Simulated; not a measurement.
# BaF₂: phonon dispersion

Frankdicksonite (BaF₂), cubic, space group Fm3̄m (No. 225), a = 6.044 Å. The plot shows phonons computed with LDA by density-functional perturbation theory on 4 × 4 × 4 wavevectors (a plane-wave cutoff of 420 eV and 8 × 8 × 8 k-points), at the computed lattice constants. The density of states is smoothed a little.

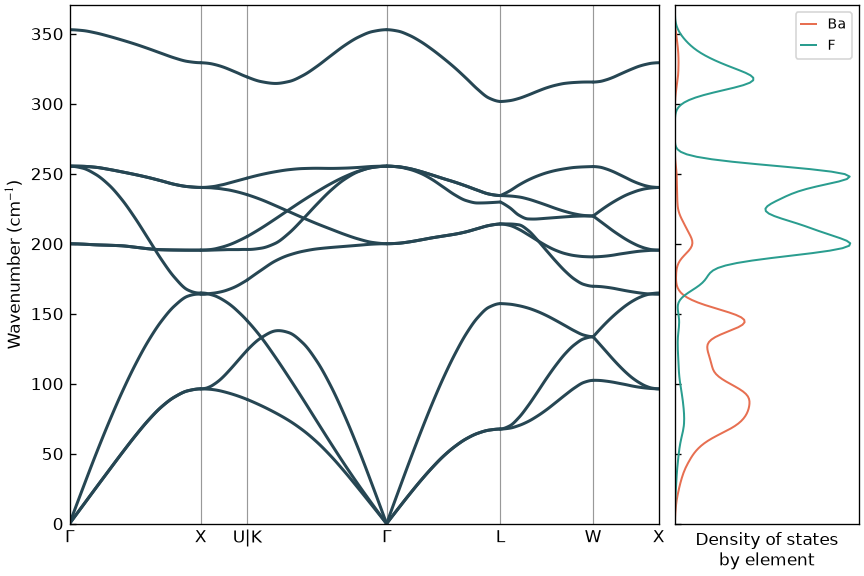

## Read from the plot

1. What do the slopes of the acoustic branches at Γ tell?
2. What is the highest frequency on the path, in cm⁻¹ and in THz?
3. Which of the acoustic branches coincide along a line from Γ?
4. What is the widest gap in the spectrum on these lines?

## Answers

1. The slopes of the acoustic branches next to Γ give speeds of sound towards X of 2.3 km/s for the two transverse waves and 4.5 km/s for the longitudinal one.
2. 353 cm⁻¹, which is 10.58 THz.
3. Along Γ–X, for example, the two lowest branches coincide: they are the transverse acoustic pair, which reaches 96.3 cm⁻¹ at X.
4. It runs from 255 to 302 cm⁻¹, with eight branches below it.

F takes the larger part on both sides of the gap: about 65 % under it and about 95 % over it. Close to Γ the long-range electric field of the longitudinal optical vibrations matters: towards X the highest mode starts at 353 cm⁻¹, while without that field no zone-centre mode would lie above 255 cm⁻¹.

Measured cost: 71 s on 4 threads of Intel Xeon Platinum 8488C (Sapphire Rapids), shared host (DFPT phonons, LDA, BaF2, 3 atoms, k-mesh 8×8×8, cutoff 420 eV, q-mesh 4×4×4).
